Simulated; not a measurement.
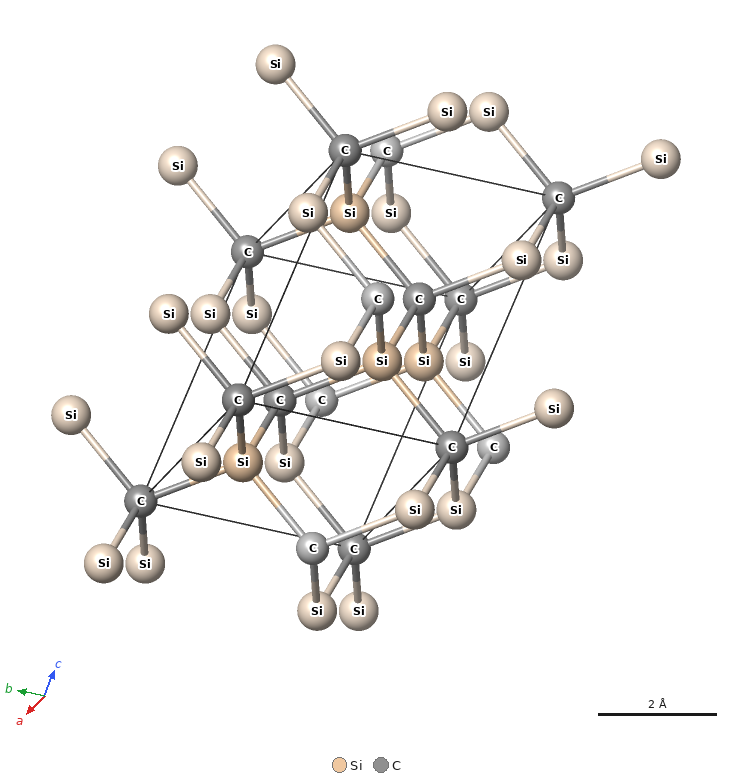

The input geometry (ball-and-stick view of the cell of the calculation, seen at an oblique angle; neighbours outside the cell are drawn fainter). Near neighbours in the crystal (not all of them lie inside the picture): Si has 4 C at 1.90 Å; C has 4 Si at 1.90 Å.

Single-point calculation of SiC

- system: SiC (F-43m, 6 atoms in the cell)
- method: DFT, PBE, plane waves, PAW, no spin polarisation

The structure derives from a Materials Project entry.

**Input**
```yaml
crystal:
  lattice:
    - [0.0, 2.1898964927, -2.1898964927]
    - [4.3797244834, 0.0, 0.0]
    - [-2.1898622417, -4.3797649865, -2.1898684938]
  atoms:
    - { symbol: Si, position: [0.1666666667, 0.4166673754, 0.3333333333] }
    - { symbol: Si, position: [0.5, 0.7500007087, 0.0] }
    - { symbol: Si, position: [0.8333333333, 0.0833340421, 0.6666666667] }
    - { symbol: C, position: [0.3333333333, 0.3333326246, 0.6666666667] }
    - { symbol: C, position: [0.6666666667, 0.6666659579, 0.3333333333] }
    - { symbol: C, position: [1.0, -7.087e-07, 1.0] }
basis:
  ecutwfc: 420
kpoints:
  mp_grid: { grid: [7, 7, 7] }
hamiltonian:
  xc: pbe
scf:
  occupations: { method: gaussian, width: 0.02 }
  mixing: { preconditioner: kerker }
output:
  forces: true
  eigenvalues: true
  stress: true
```

Command:
```bash
dft run input.yaml --threads 1 --pin off --max-ram 2560MiB --backend cpu --events-out ev --progress --plain --runs-dir out
```

**The program's output**
```
Engine: dft, aarch64-unknown-linux-gnu
Pseudopotentials: kind: paw
Pseudopotential: Si, paw, valence charge 4, recommended cutoff 420 eV (normal), Si.paw
Pseudopotential: C, paw, valence charge 4, recommended cutoff 420 eV (normal), C.paw
Functional definition: PBE
  parameter kappa = 0.804
  parameter beta = 0.06672455060314922
  exchange = pbe_x(kappa = kappa, mu = beta*pi^2/3)
  correlation = pbe_c(beta = beta)
Crystal: 6 atoms, lattice volume = 63.010 Å³
Basis set: ecut = 420 eV, 1217 PW (Γ), exchange–correlation on 48×60×72 points (8 copies of the dense FFT grid, shifted against one another)
Bands: 18, of which v1, the nominal top of the filled ones, is band 12 counted from 1 (11 counted from 0)
Symmetry: 12 space group operations
Space group: Imm2 (ITA 44), of the structure as read, at distance tolerance 2.0e-5 Å
k-points: 64 of 343 (time reversal used)
Non-local potential: Si, projectors of the file, l = 0: 2, l = 1: 2, l = 2: 2
Non-local potential: C, projectors of the file, l = 0: 2, l = 1: 2, l = 2: 1
PAW form: soft (Blöchl's): semilocal exchange-correlation on the pseudo side does not see the compensation charge
PAW one-centre angular grid: Si, 110 points (default); XC on 64 Gauss nodes
PAW one-centre angular grid: C, 110 points (default); XC on 64 Gauss nodes
Initial density: superposition of atomic densities (neutral atoms: chi_scale 0, normalization atom), corrected by the library's trained network
Initial wavefunctions: pseudopotential atomic-orbital guess
Functional: x = pbe(κ = 0.804, μ = 0.2195149727645171), c = pbe(β = 0.06672455060314922)
SCF iter   1: F=—  HF=-2661.478792 eV  |F-HF|=—  |Δ(HF+E_count)|=         —  Δρ=2.34e-3  dr2=3.64e-3  ethr=1.77e-3  ⟨swp⟩=6.4  Hψ=6615  notcnv=0
SCF iter   2: F=—  HF=-2661.478839 eV  |F-HF|=—  |Δ(HF+E_count)|=   4.73e-5  Δρ=8.05e-4  dr2=3.35e-4  ethr=1.52e-5  ⟨swp⟩=2.2  Hψ=2470  notcnv=0  defer=55
SCF iter   3: F=—  HF=-2661.478959 eV  |F-HF|=—  |Δ(HF+E_count)|=   1.20e-4  Δρ=2.83e-4  dr2=3.21e-5  ethr=1.40e-6  ⟨swp⟩=2.7  Hψ=1884  notcnv=0  defer=13
automatic band count: iteration 3 solves 17 bands in place of 18: the levels show a gap, and the empty bands left out lie too high to hold charge; the band table lists the bands solved (type scf.n_extra_bands for more)
SCF iter   4: F=—  HF=-2661.478982 eV  |F-HF|=—  |Δ(HF+E_count)|=   2.29e-5  Δρ=5.53e-5  dr2=1.37e-6  ethr=1.34e-7  ⟨swp⟩=2.0  Hψ=1774  notcnv=0  defer=13
iter 5 did not close the SCF: its close was put off for the readings that it lacked (scf_convergence_deferred on its scf_iter line)
SCF iter   5: F=-2661.478982 eV  HF=-2661.478982 eV  |F-HF|=6.00e-8  |Δ(HF+E_count)|=   4.79e-7  Δρ=1.34e-5  dr2=8.27e-8  ethr=5.71e-9  ⟨swp⟩=2.0  Hψ=1628  notcnv=0  defer=13
SCF iter   6: F=-2661.478982 eV  HF=-2661.478982 eV  |F-HF|=1.13e-10  |Δ(HF+E_count)|=   7.14e-8  Δρ=1.07e-6  dr2=5.72e-10  ethr=3.44e-10  ⟨swp⟩=4.7  Hψ=4441  notcnv=0
SCF 1 converged in 6 iterations: F = -2661.478982 eV  dr2 = 5.72e-10
  greatest PAW one-centre occupation: 0.643 electrons in one spin orbital (limit 2), on the C atom at site 5 (counted from 0), in its partial waves of l = 0
```

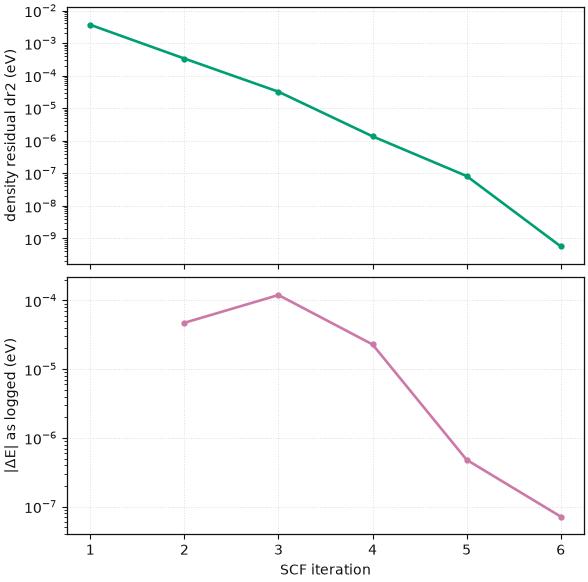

Convergence of the self-consistent field: density residual dr2 and size of the energy change against the SCF iteration. The residual falls at every step.

```
SCF converged after 6 iterations
Free energy (F): -2661.478982 eV
Harris-Foulkes:  -2661.478982 eV  (|F-HF|=1.13e-10)
Internal energy: -2661.478982 eV  (E = F + TS)
E sigma→0 (E₀):  -2661.478982 eV
Fermi energy:    10.051850 eV
--- Per-component energies (eV) ---
  E_band       = 82.528091
  E_kinetic    = 404.761737
  E_local      = -315.964930  (includes V_loc(G=0)·N_el)
  E_nonlocal   = 154.987931
  E_hartree    = 96.618880
  E_xc         = -315.710933
  E_vxc        = -327.069638  (∫ρ·V_xc dr)
  E_paw        = -1836.064597  (= ΣΔE_a)
  E_vpaw       = -27.424682  (= ΣTr[D̂ρ^β])
  E_aug_tail   = 0.000034  (compensation charges beyond the density's cutoff)
  E_ewald      = -850.107104
  E_smearing   = -0.000000  (= −TS)
  E_closure    = -0.000000  (closes the sum)
  Σ components = -2661.478982   (vs F -2661.478982, Δ=0.00e0)
--- Forces (eV/Å), atoms counted from 1 ---
  atom   1  Si     0.00070433    -0.00000000     0.00000000
  atom   2  Si     0.00070433     0.00000000     0.00000000
  atom   3  Si     0.00070433    -0.00000000     0.00000000
  atom   4  C     -0.00070429     0.00000000    -0.00000000
  atom   5  C     -0.00070429     0.00000000    -0.00000000
  atom   6  C     -0.00070429     0.00000000    -0.00000000
  max |Σ_I F_I| component: 1.09e-7 eV/Å
--- Stress (GPa, compression-positive) ---
       -0.023589      -0.000000       0.000000
       -0.000000       0.007511      -0.015866
        0.000000      -0.015866       0.007511
  P = ⅓ Tr σ = -0.0029 GPa (-0.029 kbar)
--- Band table (eV; the first three rows and the last of 64) ---
  k-point 0: bands = ["-5.9942", "-1.4293", "-1.4293", "2.2895", "2.2895", "3.7311", "3.7311", "7.1378", "7.1378", "9.2929", "9.2930", "9.2930", "13.0957", "13.0957", "15.3325", "16.4993", "16.4994"]
  k-point 1: bands = ["-5.8773", "-2.2654", "-1.0258", "2.0195", "2.7757", "3.9014", "4.3212", "6.6684", "7.6907", "8.7305", "9.0566", "9.2806", "12.2936", "14.0162", "15.6111", "16.4538", "16.5725"]
  k-point 2: bands = ["-5.5293", "-3.2576", "-0.9875", "1.7407", "3.6270", "4.8944", "5.2490", "6.3322", "7.4841", "8.2522", "8.3906", "9.2206", "11.5402", "14.8261", "15.0218", "16.0141", "16.4187"]
  k-point 63: bands = ["-2.8916", "-1.4196", "-1.4196", "1.4076", "2.0752", "2.0752", "4.2366", "4.2366", "6.6195", "6.6195", "8.2828", "8.2829", "13.8047", "13.8047", "14.6333", "16.5458", "16.5460"]
```

**Key numbers**

```json
{"quantity": "outcome", "value": "converged"}
{"quantity": "space group (tolerance 0.01 Å)", "value": "F-43m (216)"}
{"quantity": "electrons treated", "value": "24"}
{"quantity": "free energy", "value": "−2661.4790 eV"}
{"quantity": "Fermi energy", "value": "10.052 eV"}
{"quantity": "gap on the k-point mesh", "value": "1.52 eV"}
{"quantity": "pressure", "value": "0.00 GPa"}
{"quantity": "largest force (length of the vector)", "value": "0.001 eV/Å"}
{"quantity": "hardware", "value": "1 thread of Arm Neoverse N1, 80 GiB of memory available, shared host"}
{"quantity": "wall time", "value": "11 s"}
{"quantity": "peak memory", "value": "0.34 GiB"}
```

**Notes**

Settings chosen away from the usual ones: kpoints.mp_grid.grid set to [7, 7, 7] (from [10, 10, 10]); scf.mixing.preconditioner set to kerker. These settings are looser than, or depart from, a standard set-up, so the numbers are not reference values for this system.
